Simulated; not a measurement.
# LiPS3: a trial structure relaxed

Aim: relax LiPS3 from this start, structure reported for this formula (C2/m, No. 12), and see where it ends.

Computed with an electronic-structure code (DFT PBE, scalar-relativistic, plane waves, PAW, unless a step's input says otherwise).

**1. The starting structure**

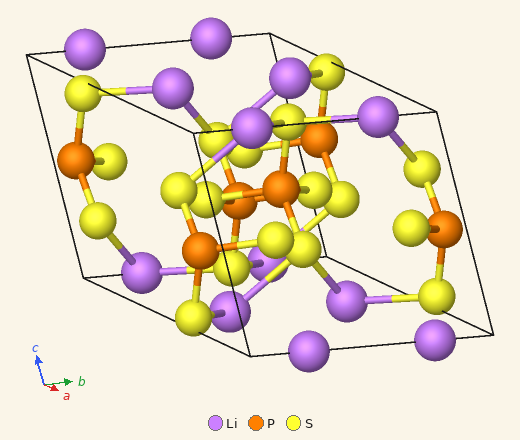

The starting structure, seen slightly off an axis (lithium purple, phosphorus orange, sulfur yellow). Atoms on the faces are drawn again on the opposite ones. The cell drawn here is the conventional one.

Structure file:

```
CELL_PARAMETERS angstrom
5.55780 -3.50350 0.00000
5.55780 3.50350 0.00000
-3.79579 0.00000 5.30744
ATOMIC_POSITIONS crystal
Li 0.75930 0.24070 0.00000
Li 0.24070 0.75930 0.00000
P 0.15390 0.15390 0.58060
P 0.84610 0.84610 0.41940
S 0.22120 0.77880 0.50000
S 0.77880 0.22120 0.50000
S 0.19780 0.19780 0.32610
S 0.80220 0.80220 0.67390
S 0.31920 0.31920 0.93850
S 0.68080 0.68080 0.06150
```

**2. Probe: one point at the start**

input.yaml reads:

```yaml
crystal:
  lattice:
    - [5.5578, -3.5035, 0.0]
    - [5.5578, 3.5035, 0.0]
    - [-3.79579, 0.0, 5.30744]
  atoms:
    - { symbol: Li, position: [0.7593, 0.2407, 0.0] }
    - { symbol: Li, position: [0.2407, 0.7593, 0.0] }
    - { symbol: P, position: [0.1539, 0.1539, 0.5806] }
    - { symbol: P, position: [0.8461, 0.8461, 0.4194] }
    - { symbol: S, position: [0.2212, 0.7788, 0.5] }
    - { symbol: S, position: [0.7788, 0.2212, 0.5] }
    - { symbol: S, position: [0.1978, 0.1978, 0.3261] }
    - { symbol: S, position: [0.8022, 0.8022, 0.6739] }
    - { symbol: S, position: [0.3192, 0.3192, 0.9385] }
    - { symbol: S, position: [0.6808, 0.6808, 0.0615] }
basis:
  ecutwfc: 420
kpoints:
  mp_grid: { grid: [4, 4, 4] }
hamiltonian:
  xc: pbe
scf:
  occupations: { method: gaussian, width: 0.1 }
  lower_state_search: "off"
output:
  forces: true
  stress: true
  eigenvalues: true
```

On the command line:

```sh
> dft run input.yaml --threads 1 --pin off --max-ram 2560MiB --backend cpu --events-out ev --progress --plain --runs-dir out
```

Standard output:

```text
Warning: RAYON_NUM_THREADS=1 ignored (pool sized by the plan → 1); use --threads N
Engine: dft, aarch64-unknown-linux-gnu
Pseudopotentials: kind: paw
Pseudopotential: Li, paw, valence charge 3, recommended cutoff 420 eV (normal), Li.paw
Pseudopotential: P, paw, valence charge 5, recommended cutoff 420 eV (normal), P.paw
Pseudopotential: S, paw, valence charge 6, recommended cutoff 420 eV (normal), S.paw
Functional definition: PBE
  parameter kappa = 0.804
  parameter beta = 0.06672455060314922
  exchange = pbe_x(kappa = kappa, mu = beta*pi^2/3)
  correlation = pbe_c(beta = beta)
Crystal: 10 atoms, lattice volume = 206.690 Å³
Basis set: ecut = 420 eV, 3981 PW (Γ), exchange–correlation on 90×90×90 points (8 copies of the dense FFT grid, shifted against one another)
Bands: 36, of which v1, the nominal top of the filled ones, is band 26 counted from 1 (25 counted from 0)
Symmetry: 4 space group operations
Space group: C2/m (ITA 12), of the structure as read, at distance tolerance 5.9e-5 Å
k-points: 24 of 64
Non-local potential: Li, projectors of the file, l = 0: 3, l = 1: 2, l = 2: 1
Non-local potential: P, projectors of the file, l = 0: 2, l = 1: 2, l = 2: 2
Non-local potential: S, projectors of the file, l = 0: 2, l = 1: 2, l = 2: 2
PAW form: soft (Blöchl's): semilocal exchange-correlation on the pseudo side does not see the compensation charge
PAW one-centre angular grid: Li, 110 points (default); XC on 64 Gauss nodes
PAW one-centre angular grid: P, 110 points (default); XC on 64 Gauss nodes
PAW one-centre angular grid: S, 110 points (default); XC on 64 Gauss nodes
Initial density: superposition of atomic densities (neutral atoms: chi_scale 0, normalization atom), corrected by the library's trained network
Initial wavefunctions: pseudopotential atomic-orbital guess
Functional: x = pbe(κ = 0.804, μ = 0.2195149727645171), c = pbe(β = 0.06672455060314922)
SCF iter   1: F=—  HF=-7338.763921 eV  |F-HF|=—  |Δ(HF+E_count)|=         —  Δρ=1.56e-3  dr2=5.55e-3  ethr=1.77e-3  ⟨swp⟩=8.8  Hψ=5015  notcnv=0
preconditioner: auto → Resta (q_TF=auto, 2.168 Å⁻¹)  ε∞=4.0  [insulator: Δε(μ)=1.848 eV  Ē_g=10.327 eV  σ=0.100 eV  W_gap=1.00  n_scr=34 (ndim 8)  ℏωp=17.9 eV  f_vac=0.001  D(μ)=0.00/eV (n_scr^D=0)  ε∞_Penn≈4.0]
SCF iter   2: F=—  HF=-7338.760597 eV  |F-HF|=—  |Δ(HF+E_count)|=   3.32e-3  Δρ=8.98e-4  dr2=2.11e-3  ethr=1.07e-5  ⟨swp⟩=3.2  Hψ=1879  notcnv=0  defer=1
SCF iter   3: F=—  HF=-7338.760801 eV  |F-HF|=—  |Δ(HF+E_count)|=   2.04e-4  Δρ=5.17e-4  dr2=4.65e-4  ethr=4.06e-6  ⟨swp⟩=2.4  Hψ=1237  notcnv=0
automatic band count: iteration 3 solves 35 bands in place of 36: the levels show a gap, and the empty bands left out lie too high to hold charge; the band table lists the bands solved (type scf.n_extra_bands for more)
SCF iter   4: F=—  HF=-7338.761349 eV  |F-HF|=—  |Δ(HF+E_count)|=   5.48e-4  Δρ=1.27e-4  dr2=7.53e-5  ethr=8.95e-7  ⟨swp⟩=2.0  Hψ=1357  notcnv=0
SCF iter   5: F=—  HF=-7338.761297 eV  |F-HF|=—  |Δ(HF+E_count)|=   5.15e-5  Δρ=4.54e-5  dr2=9.59e-6  ethr=1.45e-7  ⟨swp⟩=2.1  Hψ=1122  notcnv=0
SCF iter   6: F=—  HF=-7338.761297 eV  |F-HF|=—  |Δ(HF+E_count)|=   4.14e-7  Δρ=9.05e-6  dr2=3.30e-7  ethr=1.84e-8  ⟨swp⟩=2.1  Hψ=1194  notcnv=0
SCF iter   7: F=-7338.761297 eV  HF=-7338.761297 eV  |F-HF|=1.88e-9  |Δ(HF+E_count)|=   7.26e-8  Δρ=2.60e-6  dr2=1.98e-8  ethr=1.92e-10  ⟨swp⟩=11.4  Hψ=4402  notcnv=0
SCF 1 converged in 7 iterations: F = -7338.761297 eV  dr2 = 1.98e-8
SCF converged after 7 iterations
Free energy (F): -7338.761297 eV
Harris-Foulkes:  -7338.761297 eV  (|F-HF|=1.88e-9)
Internal energy: -7338.761297 eV  (E = F + TS)
E sigma→0 (E₀):  -7338.761297 eV
Fermi energy:    4.744632 eV
--- Per-component energies (eV) ---
  E_band       = -262.075556
  E_kinetic    = 835.450746
  E_local      = -1396.402410  (includes V_loc(G=0)·N_el)
  E_nonlocal   = 170.630218
  E_hartree    = 438.194064
  E_xc         = -730.407185
  E_vxc        = -677.846094  (∫ρ·V_xc dr)
  E_paw        = -4782.406830  (= ΣΔE_a)
  E_vpaw       = -70.296527  (= ΣTr[D̂ρ^β])
  E_aug_tail   = 0.000038  (compensation charges beyond the density's cutoff)
  E_ewald      = -1873.819938
  E_smearing   = -0.000000  (= −TS)
  E_closure    = -0.000000  (closes the sum)
  Σ components = -7338.761297   (vs F -7338.761297, Δ=0.00e0)
--- Forces (eV/Å), atoms counted from 1 ---
  atom   1  Li    -0.00000000     0.00948658     0.00000000
  atom   2  Li     0.00000000    -0.00948658     0.00000000
  atom   3  P     -0.37522053    -0.00000000    -0.27960907
  atom   4  P      0.37522053     0.00000000     0.27960907
  atom   5  S      0.00000000    -0.40466821     0.00000000
  atom   6  S     -0.00000000     0.40466821     0.00000000
  atom   7  S      0.43270104    -0.00000000    -0.45460599
  atom   8  S     -0.43270104     0.00000000     0.45460599
  atom   9  S      0.25660162    -0.00000000     0.72882940
  atom  10  S     -0.25660162     0.00000000    -0.72882940
  max |Σ_I F_I| component: 1.11e-16 eV/Å
--- Stress (GPa, compression-positive) ---
        2.618150      -0.000000      -0.270281
       -0.000000       1.869556      -0.000000
       -0.270283      -0.000000       3.769676
  P = ⅓ Tr σ = 2.7525 GPa (27.525 kbar)
--- Band table (eV; the first three rows and the last of 24) ---
  k-point 0: bands = ["-41.3370", "-41.3356", "-12.4495", "-10.5645", "-9.0314", "-8.9030", "-8.3878", "-8.3869", "-4.9726", "-4.1385", "-2.4845", "-1.4300", "-1.3384", "-0.6332", "-0.5330", "0.6884", "1.1256", "1.9216", "2.0503", "2.2547", "2.3236", "2.4548", "3.0232", "3.2784", "3.3833", "3.8181", "6.0549", "6.5650", "7.0020", "7.7847", "8.0431", "8.1545", "8.3728", "8.8918", "9.5876"]
  k-point 1: bands = ["-41.3370", "-41.3356", "-12.4211", "-10.5803", "-9.0368", "-8.9070", "-8.5278", "-8.3793", "-4.9683", "-3.7795", "-2.4549", "-1.5947", "-1.1342", "-0.6027", "-0.4232", "0.7628", "1.2096", "1.5397", "1.9715", "2.0428", "2.3189", "2.3371", "3.0405", "3.2101", "3.4074", "3.4249", "5.7978", "6.6555", "6.7530", "7.7489", "8.0745", "8.5601", "8.8036", "9.4536", "9.6182"]
  k-point 2: bands = ["-41.3370", "-41.3356", "-12.3917", "-10.5971", "-9.0421", "-8.8946", "-8.6645", "-8.3861", "-4.9240", "-3.4411", "-2.4268", "-1.6131", "-1.1142", "-0.4863", "-0.3321", "0.8890", "0.9136", "1.5140", "1.5938", "1.9116", "2.4138", "2.5495", "3.0510", "3.1052", "3.1057", "3.1805", "5.6711", "6.5615", "6.6374", "7.9688", "8.2482", "8.4370", "8.9741", "9.4224", "9.9940"]
  k-point 23: bands = ["-41.3370", "-41.3356", "-12.3229", "-10.7860", "-9.0547", "-8.8059", "-8.5187", "-8.5146", "-4.7639", "-3.4759", "-2.0177", "-1.4813", "-1.4215", "-0.4093", "-0.4019", "0.2435", "0.7548", "1.3533", "1.6896", "1.7441", "1.9328", "2.9647", "3.0466", "3.1116", "3.1118", "3.3391", "6.4197", "6.7626", "7.3942", "7.7586", "8.2636", "8.7224", "8.8524", "9.2997", "9.5636"]
```

Wall time 9 s (1 thread of Arm Neoverse V2, shared host); peak memory 0.58 GiB.

From the probe: pressure 2.8 GPa, largest force 0.77 eV/Å, gap on this mesh 1.85 eV. Stress or forces are large, so a loose relaxation on a coarse mesh comes first.

(Continued in part 2 of 4.)
